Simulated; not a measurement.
NiHg: single-point calculation

The run: single-point calculation of NiHg (P4/mmm, 2 atoms in the cell). Method and program: DFT PBE, scalar-relativistic, plane waves, PAW, spin-polarised.

The structure derives from an entry of the Crystallography Open Database. It belongs to a series of runs on one base structure; here: states of the whole zone by energy, transport at constant relaxation time. Figures and captions count atoms from 1; the log counts them from 0 in places.

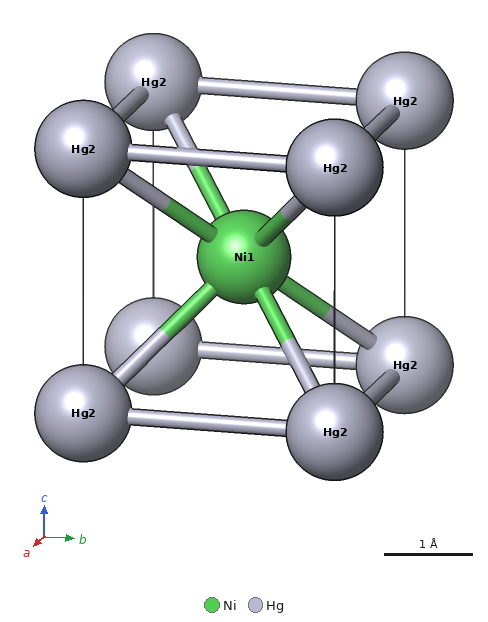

Figure 1. The structure (ball-and-stick view of the cell of the calculation, seen slightly off an axis; atoms are numbered from 1 in the order of the input). An atom can appear more than once, as a periodic image.

## Key numbers

- outcome: converged
- space group (tolerance 0.01 Å): P4/mmm (123)
- electrons treated: 38
- free energy: −19652.5919 eV
- Fermi energy: 20.753 eV
- gap on the k-point mesh: none (metallic)
- net moment of the cell: 0.00 μB
- integrated absolute moment: 0.00 μB
- pressure: 18.17 GPa
- largest force (length of the vector): under 0.001 eV/Å
- hardware: 4 threads of Arm Neoverse V1, 24 GiB of memory available, shared host
- wall time: 2.2 min (CPU time 8 min)
- peak memory: 0.87 GiB

Warnings of the run: some starting moments were not kept; the state was not tested for a lower one. Spin–orbit coupling is left out, which matters for Hg. The cell is under a pressure of 18.2 GPa at this level, so it is not at its equilibrium volume.

## Input
```yaml
crystal:
  lattice:
    - [2.9849997689, 0.0, 0.0]
    - [0.0, 2.9849997689, 0.0]
    - [0.0, 0.0, 3.1399997568]
  atoms:
    - { symbol: Ni, position: [0.5, 0.5, 0.5], spin: 0.05 }
    - { symbol: Hg, position: [0.0, 0.0, 0.0] }
basis:
  ecutwfc: 420
  ecutrho_ratio: 4
kpoints:
  mp_grid: { grid: [12, 12, 12] }
hamiltonian:
  xc: pbe
scf:
  occupations: { method: gaussian, width: 0.05 }
  lower_state_search: "off"
output:
  forces: true
  stress: true
  eigenvalues: true
  populations: true
  states_by_energy: { minimum_broadening: 0.05 }
magnetization:
  spin_polarized: true
checkpoint:
  read: start.run
  write: ck
  compress: false
  write_wavefunctions: false
  write_every: 100000
```

Launch command:
```bash
dft run input.yaml --threads 4 --pin off --max-ram 9216MiB --backend cpu --events-out ev --progress --plain --runs-dir out
```

## Log
```
Engine: dft, aarch64-unknown-linux-gnu
Pseudopotentials: kind: paw
Pseudopotential: Ni, paw, valence charge 18, recommended cutoff 420 eV (normal), Ni.paw
Pseudopotential: Hg, paw, valence charge 20, recommended cutoff 420 eV (normal), Hg.paw
Functional definition: PBE
  parameter kappa = 0.804
  parameter beta = 0.06672455060314922
  exchange = pbe_x(kappa = kappa, mu = beta*pi^2/3)
  correlation = pbe_c(beta = beta)
Crystal: 2 atoms, lattice volume = 27.978 Å³
Basis set: ecut = 420 eV, 535 PW (Γ), exchange–correlation on 40×40×48 points (8 copies of the dense FFT grid, shifted against one another)
Bands: 24, of which v1, the nominal top of the filled ones, is band 19 counted from 1 (18 counted from 0)
Symmetry: 16 space group operations
Space group: P4/mmm (ITA 123), of the structure as read, at distance tolerance 3.0e-5 Å
Magnetic group: BNS 123.339 (UNI 999), of the structure as read, at distance tolerance 3.0e-5 Å
k-points: 196 of 1728
Non-local potential: Ni, projectors of the file, l = 0: 3, l = 1: 2, l = 2: 3, l = 3: 1
Non-local potential: Hg, projectors of the file, l = 0: 3, l = 1: 2, l = 2: 2, l = 3: 1
PAW form: soft (Blöchl's): semilocal exchange-correlation on the pseudo side does not see the compensation charge
PAW one-centre angular grid: Ni, 590 points (default); XC on 64 Gauss nodes
PAW one-centre angular grid: Hg, 590 points (default); XC on 64 Gauss nodes
Initial density: read from a saved state, or passed on in memory by an earlier SCF of this step, an earlier step, the calling program or the single point that the run made first
Starting moments: Σ|m| = 0.05 μB on 1 of 2 sites; this step starts from the density that it was given
Initial wavefunctions: pseudopotential atomic-orbital guess
Functional: x = pbe(κ = 0.804, μ = 0.2195149727645171), c = pbe(β = 0.06672455060314922)
iter 1 solved again at ethr=1.85e-8 eV; its pass at ethr=3.10e-3 eV (dr2=7.01e-6 eV) is discarded
SCF iter   1: F=—  HF=-19652.591918 eV  |F-HF|=—  |Δ(HF+E_count)|=         —  Δρ=3.55e-7 (↑3.45e-7 ↓3.55e-7)  dr2=8.53e-11  dr2_m=3.40e-14  M=-0.000 μB ∫|m|=0.000 μB  β_m=0.30  ethr=1.85e-8  ⟨swp⟩=3.1  Hψ=64582  notcnv=0
eigensolver tolerance schedule: the retry pair's looser diagonalisation over-reported the residual by 82232.72 of it (diagonalisation noise at 0.96 of the residual, at the tolerance the schedule requests for it); recorded, not acted on — ethr = c·dr2/N_el stays at c = 1.0e-1
preconditioner: auto → none  [metal: Δε(μ)=0.003 eV  Ē_g=12.549 eV  σ=0.050 eV  W_gap=0.03  n_scr=6 (ndim 8)  ℏωp=32.9 eV  f_vac=0.000  D(μ)=1.08/eV (n_scr^D=6)]
SCF iter   2: F=-19652.591918 eV  HF=-19652.591918 eV  |F-HF|=5.89e-10  |Δ(HF+E_count)|=  8.15e-10  Δρ=8.82e-7 (↑8.82e-7 ↓8.72e-7)  dr2=6.04e-10  dr2_m=2.14e-14  M=-0.000 μB ∫|m|=0.000 μB  ethr=1.00e-12  ⟨swp⟩=5.8  Hψ=33290  notcnv=0
WARN: the starting moments were not kept: the SCF closed with an absolute magnetisation of 1.5e-7 μB, where they sum to 0.05 μB in size (1 site). That is at most 0.1 of that sum. Measured as dr2_m measures the in/out step, that magnetisation stands 1.4e-14 eV from none, at or under the dr2_threshold of 1.0e-7 eV: it is no larger than a step whose dr2_m would equal this threshold. The system may hold no moment; this SCF shows only that its start led to no more than that. This SCF took its magnetisation from a saved state (the deck's checkpoint.read, a session's seed or a resume), or from the single point or search that the run made first, and not from the starting moments. Where the run's atoms have moved since that state, how it is taken is a key of its own (checkpoint.density_extrapolation: follow_atoms, where typed, takes the whole of its magnetisation to them with its atoms, but for some exceptions; the density_extrapolation keyword of a session's seed is the same key). To be rid of a resumed run's state, run its deck in a fresh run directory. To be rid of the state of a single point that the run made first, give starting moments in the input or, where a deck that gives them still makes one, type scf.lower_state_search: off. To try another start, run it without that state.
SCF 1 converged in 2 iterations: F = -19652.591918 eV  dr2 = 6.04e-10
  greatest PAW one-centre occupation: 1.001 electrons in one spin orbital (limit 2), on the Ni atom at site 0 (counted from 0), in its partial waves of l = 1
NSCF: frozen V_eff on 8 k-points
SCF converged after 2 iterations
Magnetization: -0.0000 μB (19.0000 up, 19.0000 down)
Absolute magnetization: 0.0000 μB (∫|ρ↑−ρ↓|, with the PAW one-centre terms)
Spin contamination: 0.0000 ħ² per cell (⟨S²⟩ above its minimum at these occupations)
Per-site moments (μB) at R_I (Å): [(2.5046804389890923e-8, 1.0851189771651357), (7.672330859227323e-9, 1.0851189771651357)]
Free energy (F): -19652.591918 eV
Harris-Foulkes:  -19652.591918 eV  (|F-HF|=5.89e-10)
Internal energy: -19652.590564 eV  (E = F + TS)
E sigma→0 (E₀):  -19652.591241 eV
Entropy (-TS):   -0.001353 eV (-0.677 meV/atom)
Fermi energy:    20.752938 eV
--- Per-component energies (eV) ---
  E_band       = -516.738924
  E_kinetic    = 892.557012
  E_local      = -5491.918995  (includes V_loc(G=0)·N_el)
  E_nonlocal   = 715.430315
  E_hartree    = 2360.303646
  E_xc         = -307.067159
  E_vxc        = -374.305338  (∫ρ·V_xc dr)
  E_paw        = -11580.931962  (= ΣΔE_a)
  E_vpaw       = -979.112287  (= ΣTr[D̂ρ^β])
  E_aug_tail   = 0.001346  (compensation charges beyond the density's cutoff)
  E_ewald      = -6240.964767
  E_smearing   = -0.001353  (= −TS)
  E_closure    = 0.000000  (closes the sum)
  Σ components = -19652.591918   (vs F -19652.591918, Δ=0.00e0)
--- Forces (eV/Å), atoms counted from 1 ---
  atom   1  Ni     0.00000000     0.00000000     0.00000000
  atom   2  Hg    -0.00000000     0.00000000     0.00000000
  max |Σ_I F_I| component: 4.99e-29 eV/Å
--- Stress (GPa, compression-positive) ---
       18.497138       0.000000       0.000000
        0.000000      18.497138       0.000000
        0.000000       0.000000      17.509243
  P = ⅓ Tr σ = 18.1678 GPa (181.678 kbar)
--- Band table (eV; the first three rows and the last of 392) ---
  k-point 0 ↑: bands = ["-94.8070", "-81.9445", "-43.2385", "-43.2352", "-43.2352", "-42.3704", "-42.3704", "-42.3672", "9.7646", "11.6615", "11.7917", "13.6915", "13.6915", "13.8632", "19.0477", "19.2047", "19.9909", "19.9909", "19.9956", "25.9539", "27.6127", "27.6127", "32.4687", "34.7210"]
  k-point 1 ↑: bands = ["-94.8069", "-81.9444", "-43.2399", "-43.2348", "-43.2348", "-42.3707", "-42.3707", "-42.3682", "9.8834", "11.6831", "11.8592", "13.6638", "13.6638", "13.8745", "19.0132", "19.2022", "19.9201", "19.9201", "19.9781", "25.1289", "27.8642", "27.8642", "33.3392", "34.8156"]
  k-point 2 ↑: bands = ["-94.8068", "-81.9444", "-43.2438", "-43.2336", "-43.2336", "-42.3716", "-42.3716", "-42.3708", "10.2183", "11.7430", "12.0697", "13.5885", "13.5885", "13.9057", "18.9177", "19.1693", "19.7418", "19.7418", "19.9299", "23.4466", "28.5760", "28.5760", "34.2345", "34.8835"]
  k-point 195 ↓: bands = ["-94.8035", "-81.9425", "-43.2765", "-43.2765", "-43.2509", "-42.3884", "-42.3884", "-42.3791", "11.9186", "12.0976", "12.0976", "14.5778", "14.7980", "17.7845", "17.8372", "17.8372", "20.0660", "20.1784", "23.6717", "26.0277", "26.0277", "26.2094", "26.4467", "27.5731"]
--- Löwdin populations: 2 sites ---
  site symbol       q [e]    m [muB]
     0     Ni     18.0825     0.0000
     1     Hg     19.2331     0.0000
  spilling = 0.018012 (of n_electrons = 38.000000)
```

## File populations.tsv
```
# site	symbol	l	j	q_up	q_dn
# orbitals = lowdin
# n_electrons = 38.000000
# spilling = 0.018012
0	Ni	0_3S	-	0.999389	0.999389
0	Ni	0_4S	-	0.494317	0.494317
0	Ni	1_3P	-	2.999683	2.999683
0	Ni	2_3D	-	4.547837	4.547837
1	Hg	0_5S	-	0.994387	0.994387
1	Hg	0_6S	-	0.674046	0.674046
1	Hg	1_5P	-	2.998311	2.998311
1	Hg	2_5D	-	4.949808	4.949808
```

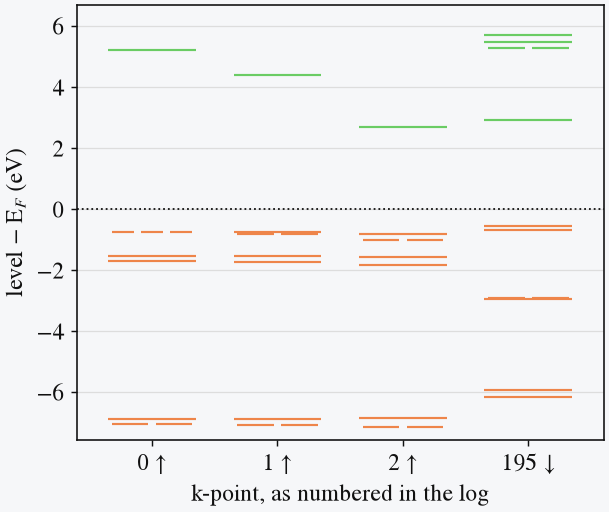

Figure 2. Kohn–Sham levels near the Fermi level (dotted) at the few k-points that the log prints; levels within 0.02 eV of each other stand side by side. The system is metallic on the full mesh.
